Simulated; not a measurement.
# C₂H₃FN₂S: single points with varied inputs, part 2 of 2

Gaussian basis; the settings change from run to run.

### 6 wB97X/aug-cc-pVTZ

in.yaml

```yaml
crystal:
  periodic: [false, false, false]
  atoms:
    - {symbol: N, position_ang: [1.501652, -1.848826, 0.058194]}
    - {symbol: C, position_ang: [0.688303, -1.022407, -0.438582]}
    - {symbol: N, position_ang: [0.090276, 0.005565, 0.301344]}
    - {symbol: C, position_ang: [-0.707587, 0.806224, -0.239755]}
    - {symbol: F, position_ang: [-1.061157, 0.770037, -1.531091]}
    - {symbol: S, position_ang: [-1.525835, 2.125402, 0.543839]}
    - {symbol: H, position_ang: [1.638146, -1.641778, 1.049418]}
    - {symbol: H, position_ang: [0.431223, -1.104297, -1.495620]}
    - {symbol: H, position_ang: [-0.966522, 1.863880, 1.735254]}
basis:
  gaussian: {orbitals: aug-cc-pVTZ}
hamiltonian: {xc: {name: wB97X}}
output: {forces: true}
```

Run with:

```sh
> dft run in.yaml --threads 4 --pin off --events-out ev --progress --plain --max-ram 10444MiB
```

Standard output:

```text
Functional definition: wB97X
  name "wB97X"
  cite "Chai & Head-Gordon, J. Chem. Phys. 128, 084106 (2008) doi:10.1063/1.2834918"
  cite "Becke, J. Chem. Phys. 107, 8554 (1997) doi:10.1063/1.475007"
  parameter omega = 0.3/bohr
  parameter cx = 0.157706
  parameter cx1 = 0.726479
  parameter cx2 = 1.04760
  parameter cx3 = -5.70635
  parameter cx4 = 13.2794
  parameter css1 = -4.33879
  parameter css2 = 18.2308
  parameter css3 = -31.7430
  parameter css4 = 17.2901
  parameter cos1 = 2.37031
  parameter cos2 = -11.3995
  parameter cos3 = 6.58405
  parameter cos4 = -3.78132
  # The coefficients of nought are those of the uniform gas.
  exchange = spin_sum(e_x_unif_sr(omega)*poly(b97_u_x, 1 - cx, cx1, cx2, cx3, cx4)) + cx*exact_x_sr(omega)
      + exact_x_lr(omega)
  correlation = spin_sum(e_c_pw_same_spin*poly(b97_u_same, 1, css1, css2, css3, css4))
      + integral(e_c_pw_opposite_spin*poly(b97_u_opposite, 1, cos1, cos2, cos3, cos4))
1548 factors; their error is unknown
465 factors; integrals over basis functions are off by at most 2.7e-5 eV
mean field evaluation 1: about -18647.8815 eV, gradient 6.1e1 eV
mean field evaluation 2: about -18646.4563 eV, gradient 6.9e1 eV
mean field evaluation 4: about -18655.3172 eV, gradient 3.3e0 eV
mean field evaluation 8: about -18655.3464 eV, gradient 2.6e-1 eV
mean field evaluation 16: about -18655.3358 eV, gradient 7.9e-4 eV
mean field -18655.33575852 eV, -685.5709440848 hartree, gradient 6.2e-5 eV, S^2 0.000000; 0 other end points of the search recorded, 0 dependent functions left out
the calculation of the forces begins
reference -18655.33570668 eV, -685.5709421796 hartree; 27, 27 occupied and 322, 322 virtual orbitals, 1548 factors
Total energy: -18655.33570668 eV, -685.5709421796 hartree
Atom 0 at     1.501652    -1.848826     0.058194 Å, force    -0.078013     0.122648     0.065532 eV/Å
Atom 1 at     0.688303    -1.022407    -0.438582 Å, force     0.187564    -0.327932    -0.245256 eV/Å
Atom 2 at     0.090276     0.005565     0.301344 Å, force    -0.237096     0.334741     0.097608 eV/Å
Atom 3 at    -0.707587     0.806224    -0.239755 Å, force     0.210658    -0.219970     0.120754 eV/Å
Atom 4 at    -1.061157     0.770037    -1.531091 Å, force    -0.002254    -0.046081    -0.131719 eV/Å
Atom 5 at    -1.525835     2.125402     0.543839 Å, force    -0.039818     0.115901     0.178934 eV/Å
Atom 6 at     1.638146    -1.641778     1.049418 Å, force    -0.007263    -0.025275    -0.089446 eV/Å
Atom 7 at     0.431223    -1.104297    -1.495620 Å, force     0.014362     0.007448     0.064881 eV/Å
Atom 8 at    -0.966522     1.863880     1.735254 Å, force    -0.048140     0.038520    -0.061288 eV/Å
Dipole moment:    -0.318606     0.483854     0.228964 e Å
```

Run time: 19 s. Hardware: 4 threads of Arm Neoverse V1, shared host; peak memory 1.7 GiB.

Largest force 0.450 eV/Å, dipole 2.99 D.

### 7 B2PLYP/def2-mTZVPP

Options: a point charge of 0.50 e beside it, relativity set to none.

Changes to in.yaml since step 6:

```diff
@@ -13,4 +13,3 @@
 basis:
-  gaussian: {orbitals: aug-cc-pVTZ}
-hamiltonian: {xc: {name: wB97X}}
-output: {forces: true}
+  gaussian: {orbitals: def2-mTZVPP, point_charges: [{charge: 0.50, position_ang: [4.701, -0.784, 0.783]}]}
+hamiltonian: {xc: {name: B2PLYP}, pseudopotentials: {relativity: none}}
```

Same command.

Standard output:

```text
Functional definition: B2PLYP
  name "B2PLYP"
  cite "Grimme, J. Chem. Phys. 124, 034108 (2006) doi:10.1063/1.2148954"
  cite "Becke, Phys. Rev. A 38, 3098 (1988) doi:10.1103/PhysRevA.38.3098"
  cite "Lee, Yang & Parr, Phys. Rev. B 37, 785 (1988) doi:10.1103/PhysRevB.37.785"
  parameter a = 0.53
  parameter c = 0.27
  exchange = (1 - a)*b88_x + a*exact_x
  correlation = (1 - c)*lyp_c + c*(mp2_os + mp2_ss)
1375 factors; integrals over basis functions are off by at most 1.1e-3 eV
mean field evaluation 1: about -18631.2433 eV, gradient 5.7e1 eV
mean field evaluation 2: about -18631.2869 eV, gradient 5.7e1 eV
mean field evaluation 4: about -18637.9823 eV, gradient 8.4e0 eV
mean field evaluation 8: about -18638.1642 eV, gradient 7.3e-1 eV
mean field evaluation 16: about -18638.1660 eV, gradient 4.5e-4 eV
mean field -18638.16600669 eV, -684.9399673432 hartree, gradient 4.5e-6 eV, S^2 0.000000; 0 other end points of the search recorded, 0 dependent functions left out
10 core orbitals not correlated: weight in the atoms' cores, before any rotation towards them, 1.000 or more for the frozen orbitals, at most 0.000 for the correlated occupied ones
reference -18638.16615190 eV, -684.9399726795 hartree; 17, 17 occupied and 125, 125 virtual orbitals, 1375 factors
second order -33.06313423 eV of doubles, -0.00000000 eV of singles
Total energy: -18647.09319814 eV, -685.2680355780 hartree
```

Run time: 2.8 s. Hardware: 4 threads of Arm Neoverse V1, shared host; peak memory 0.51 GiB.

### 8 PBE-QIDH/def2-mTZVP

Set apart from the defaults: multiplicity 3.

Changes to in.yaml since step 7:

```diff
@@ -13,3 +13,4 @@
 basis:
-  gaussian: {orbitals: def2-mTZVPP, point_charges: [{charge: 0.50, position_ang: [4.701, -0.784, 0.783]}]}
-hamiltonian: {xc: {name: B2PLYP}, pseudopotentials: {relativity: none}}
+  gaussian: {orbitals: def2-mTZVP}
+magnetization: {spin_polarized: true, initial_magnetization: 2}
+hamiltonian: {xc: {name: PBE-QIDH}}
```

Same command.

Standard output:

```text
Functional definition: PBE-QIDH
  name "PBE-QIDH"
  cite "Brémond, Sancho-García, Pérez-Jiménez & Adamo, J. Chem. Phys. 141, 031101 (2014) doi:10.1063/1.4890314"
  cite "Perdew, Burke & Ernzerhof, Phys. Rev. Lett. 77, 3865 (1996) doi:10.1103/PhysRevLett.77.3865"
  parameter a = 3^(-1/3)
  parameter c = 1/3
  exchange = (1 - a)*pbe_x + a*exact_x
  correlation = (1 - c)*pbe_c + c*(mp2_os + mp2_ss)
1108 factors; integrals over basis functions are off by at most 1.1e-3 eV
mean field evaluation 1: about -18613.6247 eV, gradient 4.3e1 eV
mean field evaluation 2: about -18613.7477 eV, gradient 4.3e1 eV
mean field evaluation 4: about -18622.1423 eV, gradient 1.6e1 eV
mean field evaluation 8: about -18625.1162 eV, gradient 2.2e0 eV
mean field evaluation 16: about -18625.2267 eV, gradient 1.3e-1 eV
mean field evaluation 32: about -18625.3256 eV, gradient 2.1e0 eV
mean field evaluation 64: about -18611.7338 eV, gradient 2.4e1 eV
mean field -18625.35788012 eV, -684.4692773733 hartree, gradient 2.9e-6 eV, S^2 2.055987; 4 other end points of the search recorded, 0 dependent functions left out
10 core orbitals not correlated: weight in the atoms' cores, before any rotation towards them, 1.000 or more for the frozen orbitals, at most 0.000 for the correlated occupied ones
reference -18625.35789125 eV, -684.4692777823 hartree; 18, 16 occupied and 98, 100 virtual orbitals, 1108 factors
second order -26.94724727 eV of doubles, -0.00000000 eV of singles
Total energy: -18634.34030700 eV, -684.7993754728 hartree
```

Run time: 11 s. Hardware: 4 threads of Arm Neoverse V1, shared host; peak memory 0.55 GiB.

⟨S²⟩ 2.056.

### 9 rPW86-PBE/6-31G*

This run has multiplicity 3, D3(BJ) with three-body dispersion.

Changes to in.yaml since step 8:

```diff
@@ -13,4 +13,5 @@
 basis:
-  gaussian: {orbitals: def2-mTZVP}
+  gaussian: {orbitals: "6-31G*"}
 magnetization: {spin_polarized: true, initial_magnetization: 2}
-hamiltonian: {xc: {name: PBE-QIDH}}
+hamiltonian: {xc: {name: rPW86-PBE}, dispersion: d3bjatm}
+output: {forces: true}
```

The command is unchanged.

Standard output:

```text
Functional definition: rPW86-PBE
  name "rPW86-PBE"
  cite "Murray, Lee & Langreth, J. Chem. Theory Comput. 5, 2754 (2009) doi:10.1021/ct900365q"
  cite "Perdew, Burke & Ernzerhof, Phys. Rev. Lett. 77, 3865 (1996) doi:10.1103/PhysRevLett.77.3865"
  parent pbe
  exchange = rpw86_x
  correlation = pbe_c
1152 factors; their error is unknown
mean field evaluation 1: about -18654.7836 eV, gradient 5.9e1 eV
mean field evaluation 2: about -18347.2823 eV, gradient 1.9e2 eV
mean field evaluation 4: about -18655.2959 eV, gradient 5.7e1 eV
mean field evaluation 8: about -18674.2085 eV, gradient 2.8e0 eV
mean field evaluation 16: about -18674.1691 eV, gradient 3.1e-2 eV
mean field evaluation 32: about -18674.1691 eV, gradient 3.7e-5 eV
mean field evaluation 64: about -18672.8278 eV, gradient 4.0e0 eV
mean field -18674.16908131 eV, -686.2630559316 hartree, gradient 6.7e-6 eV, S^2 2.004443; 8 other end points of the search recorded, 0 dependent functions left out
the calculation of the forces begins
reference -18674.16916276 eV, -686.2630589251 hartree; 28, 26 occupied and 72, 74 virtual orbitals, 1152 factors
Total energy: -18674.36963463 eV, -686.2704261304 hartree
Atom 0 at     1.501652    -1.848826     0.058194 Å, force     4.378072    -4.513131     2.290905 eV/Å
Atom 1 at     0.688303    -1.022407    -0.438582 Å, force    -5.045067     5.748454    -1.280779 eV/Å
Atom 2 at     0.090276     0.005565     0.301344 Å, force     4.841164    -5.536791     1.379224 eV/Å
Atom 3 at    -0.707587     0.806224    -0.239755 Å, force    -3.531392     3.910641    -1.436773 eV/Å
Atom 4 at    -1.061157     0.770037    -1.531091 Å, force    -0.427258    -0.173172    -1.913099 eV/Å
Atom 5 at    -1.525835     2.125402     0.543839 Å, force    -0.332571     0.494721     0.231768 eV/Å
Atom 6 at     1.638146    -1.641778     1.049418 Å, force     0.092601     0.020903     0.489537 eV/Å
Atom 7 at     0.431223    -1.104297    -1.495620 Å, force    -0.088196     0.024458    -0.197514 eV/Å
Atom 8 at    -0.966522     1.863880     1.735254 Å, force     0.112648     0.023916     0.436730 eV/Å
Dipole moment:    -0.258866     0.447652     0.338792 e Å
```

Run time: 14 s. Hardware: 4 threads of Arm Neoverse V1, shared host; peak memory 0.51 GiB.

Largest force 7.755 eV/Å, dipole 2.97 D, ⟨S²⟩ 2.004.

### 10 r2SCAN50/pcseg-2

This run has D4 dispersion.

Changes to in.yaml since step 9:

```diff
@@ -13,5 +13,3 @@
 basis:
-  gaussian: {orbitals: "6-31G*"}
-magnetization: {spin_polarized: true, initial_magnetization: 2}
-hamiltonian: {xc: {name: rPW86-PBE}, dispersion: d3bjatm}
-output: {forces: true}
+  gaussian: {orbitals: pcseg-2}
+hamiltonian: {xc: {name: r2SCAN50}, dispersion: d4}
```

Launched as before.

Standard output:

```text
Functional definition: r2SCAN50
  name "r2SCAN50"
  cite "Bursch, Neugebauer, Ehlert & Grimme, J. Chem. Phys. 156, 134105 (2022) doi:10.1063/5.0086040"
  cite "Furness, Kaplan, Ning, Perdew & Sun, J. Phys. Chem. Lett. 11, 8208 (2020) doi:10.1021/acs.jpclett.0c02405"
  cite "Furness, Kaplan, Ning, Perdew & Sun, J. Phys. Chem. Lett. 11, 9248 (2020) doi:10.1021/acs.jpclett.0c03077"
  parent r2scan
  parameter a = 0.5
  parameter k0 = 0.174
  parameter k1 = 0.065
  parameter a1 = 4.9479
  exchange = (1 - a)*r2scan_x(k0 = k0, k1 = k1, a1 = a1) + a*exact_x
  correlation = r2scan_c
1319 factors; their error is unknown
mean field evaluation 1: about -18643.6051 eV, gradient 5.5e1 eV
mean field evaluation 2: about -18640.5408 eV, gradient 6.6e1 eV
mean field evaluation 4: about -18649.9801 eV, gradient 3.5e0 eV
mean field evaluation 8: about -18650.0086 eV, gradient 9.2e-2 eV
mean field evaluation 16: about -18650.1901 eV, gradient 3.6e-4 eV
mean field -18650.19012738 eV, -685.3818456282 hartree, gradient 4.2e-5 eV, S^2 0.000000; 0 other end points of the search recorded, 0 dependent functions left out
reference -18650.19013468 eV, -685.3818458965 hartree; 27, 27 occupied and 199, 199 virtual orbitals, 1319 factors
Total energy: -18650.25481470 eV, -685.3842228434 hartree
```

It took 3.8 s on 4 threads of Arm Neoverse V1, shared host; peak memory 0.51 GiB.

### 11 The runs in one table

| level | charge | multiplicity | geometry | functions | energy (eV) | time |
| --- | --- | --- | --- | --- | --- | --- |
| B97M-V/ANO-RCC-VTZP | 0 | 1 | shaken | 226 | -18682.665 | 3.4 min |
| LC-wPBE/6-31G | 0 | 1 | relaxed | 64 | -18671.831 | 1.1 s |
| wPBEh/x2c-TZVPPall | 1 | 2 | shaken | 239 | -18669.961 | 13 s |
| HSE06/cc-pVTZ | -1 | 2 | relaxed | 226 | -18644.209 | 11 s |
| wB97X/aug-cc-pVTZ | 0 | 1 | relaxed | 349 | -18655.336 | 19 s |
| B2PLYP/def2-mTZVPP | 0 | 1 | relaxed, point charge | 152 | -18647.093 | 2.8 s |
| PBE-QIDH/def2-mTZVP | 0 | 3 | relaxed | 126 | -18634.340 | 11 s |
| rPW86-PBE/6-31G* | 0 | 3 | relaxed | 100 | -18674.370 | 14 s |
| r2SCAN50/pcseg-2 | 0 | 1 | relaxed | 226 | -18650.255 | 3.8 s |

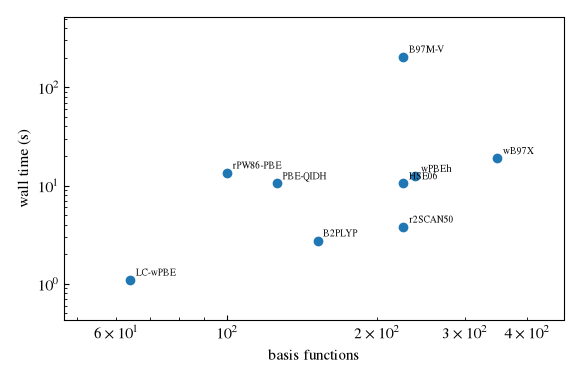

Wall time against the number of basis functions (shared host).

### 12 Outcome

What follows sums up all 2 parts.

| quantity | value |
| --- | --- |
| runs | 9 |
| quickest | LC-wPBE/6-31G, 1.1 s |
| slowest | B97M-V/ANO-RCC-VTZP, 3.4 min |
| spread of total energies, same state and geometry | 21.6 eV |
| dipole, same state and geometry | 2.50 to 2.99 D |

In words: Run time spans a factor of 186, from LC-wPBE/6-31G to B97M-V/ANO-RCC-VTZP. The jobs differ in tasks and options as well as level. The totals spread over 22 eV; they can't be compared across methods or bases. Some of these runs are scalar-relativistic and others not, which shifts the totals of all-electron atoms past neon by several eV an atom and more; core potentials, where a basis has them, take the core out of the total altogether. At the PBE0-D4/def2-TZVP geometry and in the same state, the sound runs without point charges leave forces up to 1.90 eV/Å (LC-wPBE/6-31G), against 16.0 eV/Å where the atoms were moved.
